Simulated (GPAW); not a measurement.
# Quasiparticle gap of CuCl (R3m) in GPAW, part 2 of 2

Aim: the G0W0 gap of CuCl (R3m) on LDA, step by step.

GPAW 26.7.0; LDA and many-body steps on it, plane waves. Known limits of the many-body steps: not at the basis limit; d shell near the gap, gap tends to lie low; coarse k mesh.

So far. Step 3 (Bands along the symmetry lines): The gap is 0.411 eV, as in the run before at this level. Step 4 (Empty states on the mesh, 4×4×4 mesh, 260 bands): On this mesh the gap is 0.411 eV.

**5. Screening and self-energy, 4×4×4 mesh, 116 bands, screening to 120 eV**

G0W0 replaces the xc potential by the self-energy, built once from these orbitals. Only a window of levels is corrected, while the sums run over the empty bands that the input names.

This step: G0W0 on LDA, plane waves, PAW.

The input, run.py:

```python
import json
import numpy as np
from gpaw.mpi import world
from gpaw.response.g0w0 import G0W0

gw = G0W0('full.gpw',
    filename='gw',
    kpts=[0],
    bands=(7, 11),
    ecut=120,
    nbands=116,
    integrate_gamma='WS',
    ppa=True)
gw.calculate()
res = {mode: {k: v for k, v in r.items() if k != 'sigma_eskwn'}
       for mode, r in gw.all_results.items()}

if world.rank == 0:
    with open('result.json', 'w') as f:
        json.dump(res, f, default=lambda x: x.tolist())
```

Command:

```bash
$ mpirun -n 4 gpaw python run.py
```

Numbers of over 12 decimals in the logs are rounded to 6 here.

Output:

```text
Using integrator: PointIntegrator
FrequencyGridDescriptor(from 0.000+0.000j to 0.000+27.211j eV, 2 points)
Nonperiodic BCs:  [False False False]
Using integrator: PointIntegrator
FrequencyGridDescriptor(from 0.000+0.000j to 0.000+27.211j eV, 2 points)
Nonperiodic BCs:  [False False False]
  ___  _ _ _
 |   || | | |
 | | || | | |
 |__ ||_____|
 |___|

BZ k-points: Symmetries present (total): 6

  [... matrices ...]
64 k-points: 4 x 4 x 4 Monkhorst-Pack grid + [1/8,1/8,1/8]
13 k-points in the irreducible part of the Brillouin zone
       k-points in crystal coordinates                weights
   0:     0.00000000    0.00000000    0.00000000          1/64
   1:     0.25000000    0.00000000   -0.25000000          6/64
   2:     0.25000000    0.00000000    0.00000000          6/64
   3:     0.25000000    0.25000000   -0.25000000          6/64
   4:     0.25000000    0.25000000    0.00000000          6/64
   5:     0.25000000    0.25000000    0.25000000          2/64
   6:     0.50000000    0.00000000    0.00000000          3/64
   7:     0.50000000    0.25000000   -0.25000000          6/64
   8:     0.50000000    0.25000000    0.00000000         12/64
   9:     0.50000000    0.25000000    0.25000000          6/64
          ...
  12:     0.50000000    0.50000000    0.50000000          1/64

Distributing spins, k-points and bands (1 x 1 x 4) over 4 processes
Number of blocks: 1

Quasi particle states:
k-points (IBZ indices): [0]
Band range: (7, 11)
  [... matrices ...]
Computational parameters:
Plane wave cut-off: 120 eV
Number of bands: 116
Coulomb cutoff: None
Broadening: 0.1 eV

fxc modes: GW
Kernel: RPA
Using Godby-Needs plasmon-pole approximation:
  Fitting energy: i*E0, E0 = 1.000 Hartree
Summing all q:

Calculating screened Coulomb potential
No Coulomb truncation
FrequencyGridDescriptor(from 0.000+0.000j to 0.000+27.211j eV, 2 points)
Removing empty qpoint cache files...

Calculating chi0 body with:
    Ground state adapter containing:
    Number of spins: 1
    Number of kpoints: 64
    Number of irreducible kpoints: 13
    Number of completely occupied states: 9
    Number of partially occupied states: 9
    Occupied states memory: 1.8984375 M / cpu

    Linear response parametrization:
    q_c: [0.0, 0.0, 0.0]
    Number of frequency points: 2
    Planewave cutoff: 120.0
    Number of bands: 116
    Number of planewaves: 113
    Broadening (eta): 1e-06
    comm.size: 4
    kncomm.size: 4
    blockcomm.size: 1

    Memory estimate of potentially large arrays:
        chi0_wGG: 0.389679 M / cpu
Integrating chi0 body.

Symmetries of q_c:
    Direct symmetries (Uq -> q): 6
    Indirect symmetries (TUq -> q): 6
In total 12 allowed symmetries.

  [... matrices ...]
13 groups of equivalent kpoints. 79.6875% reduction.

Integral kind: response function
Integrating chi0 head and wings.

Symmetries of q_c:
    Direct symmetries (Uq -> q): 6
    Indirect symmetries (TUq -> q): 6
In total 12 allowed symmetries.

  [... matrices ...]
13 groups of equivalent kpoints. 79.6875% reduction.

Integral kind: response function wings

Calculating chi0 body with:
    Ground state adapter containing:
    Number of spins: 1
    Number of kpoints: 64
    Number of irreducible kpoints: 13
    Number of completely occupied states: 9
    Number of partially occupied states: 9
    Occupied states memory: 1.8984375 M / cpu

    Linear response parametrization:
[... the further q-points ...]

Results:
f:      Occupation numbers
eps:     KS-eigenvalues [eV]
vxc:     KS vxc [eV]
exx:     Exact exchange [eV]
sigma:   Self-energies [eV]
dsigma:  Self-energy derivatives
Z:       Renormalization factors
qp:      QP-energies [eV]

k-point 0 (0): (0.000, 0.000, 0.000)                GW
band       f     eps     vxc     exx   sigma  dsigma       Z      qp
                                                                   GW
   7   1.000   4.056 -34.290 -41.705   6.767  -0.376   0.727   3.585
   8   1.000   4.056 -34.290 -41.705   6.767  -0.376   0.727   3.585
   9   0.000   4.468 -13.107  -8.430  -3.896  -0.241   0.806   5.097
  10   0.000  10.532 -12.266  -6.567  -4.612  -0.247   0.802  11.404
```

Run time: 30 s. Hardware: 4 MPI ranks of Arm Neoverse V2, shared host; peak memory 1.2 GiB.

Numbers from this step:

| Item | Value |
| --- | --- |
| G0W0 gap on the points computed | 1.511 eV |
| least direct G0W0 gap on the computed points | 1.511 eV |
| Z at the valence top | 0.7268 |
| Z at the conduction bottom | 0.8058 |
| starting gap on the mesh | 0.4114 eV |
| k of the valence top | 0, 0, 0 |
| k of the conduction bottom | 0, 0, 0 |

The gap on the mesh goes from 0.41 eV to 1.51 eV, a correction of +1.10 eV.

Limits: finite bands, cutoff and mesh; d shell near the gap, gap tends to lie low; coarse k mesh. v1 is the top filled band, c1 the lowest empty one. The levels before and after the correction (eV, zero at the valence-band top of each column):

```tsv
	conduction bottom	valence top
Kohn-Sham	0.41	0.00
G0W0	1.51	0.00
```

```tsv
	level	energy (eV)
Kohn-Sham	Γ v2-v1	0.000
Kohn-Sham	Γ c1	0.411
Kohn-Sham	Γ c2	6.476
G0W0	Γ v2-v1	0.000
G0W0	Γ c1	1.511
G0W0	Γ c2	7.819
```

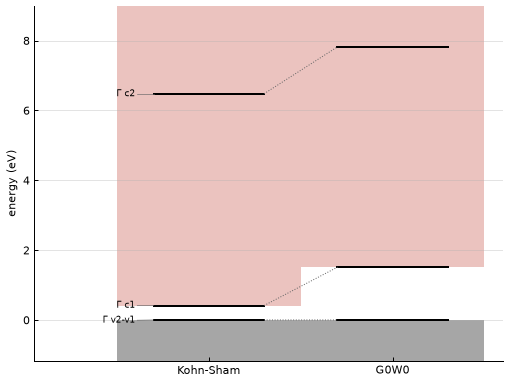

Levels before and after the correction. Shaded: valence and conduction bands.

**6. Where the time went**

Times are wall times on 4 MPI ranks of Arm Neoverse V2, shared host, good to a factor of about two.

```tsv
step	time	share	memory (GiB)
ground state	7.5 s	13 %	0.67
bands along the symmetry lines	6.8 s	12 %	0.71
empty states on the mesh	12 s	21 %	1.3
screening and self-energy	30 s	54 %	1.2
```

**7. Summary of results**

```json
{"LDA gap": "0.41 eV, direct", "G0W0 gap on the mesh": "1.51 eV", "GW settings": "4×4×4 mesh, 116 bands, screening to 120 eV, Godby-Needs plasmon pole", "known limits": "not at the basis limit; d shell near the gap, gap tends to lie low; coarse k mesh"}
```

In words: G0W0 moves the gap on the mesh from 0.41 eV to 1.51 eV (+1.10 eV), with Z of 0.73 and 0.81 at the edges. Only 1 of the mesh's irreducible points was corrected, so a valley elsewhere could overtake. The dearest step here is «screening and self-energy». Bands and cutoff are finite, so the gap is not at the basis limit. The miss can reach some tenths of an eV and take either sign; the mesh is an error of its own. These stock PAW sets were not made for GW. In the G0W0 run levels were corrected at 1 k point alone, so a gap called «on the mesh» is the least over those, and an edge elsewhere would be missed. The 4×4×4 mesh is coarse for this cell, which bears on the long-range parts of exchange and screening. A d shell, filled or nearly so, lies near the gap. One-shot GW converges very slowly in bands there, not always from below, and on a semilocal start the gap tends to come out low; starts rich in exact exchange can overshoot instead.

[Paths, hosts, dates, memory and timing lines, banners, echoed tables and standing remarks are left out of the program output.]

[Logs are printed without paths, hosts, clocks, repeated set-up lines and the standing remarks that a program may print on its own settings, such as how far it seeks lower states.]

[Runs of the session that timed out or met a known fault of the program may be left out.]

[Hosts, paths, dates, database ids (printed as entryN), source tags and the programs' standing remarks are cut or masked in the printed files.]
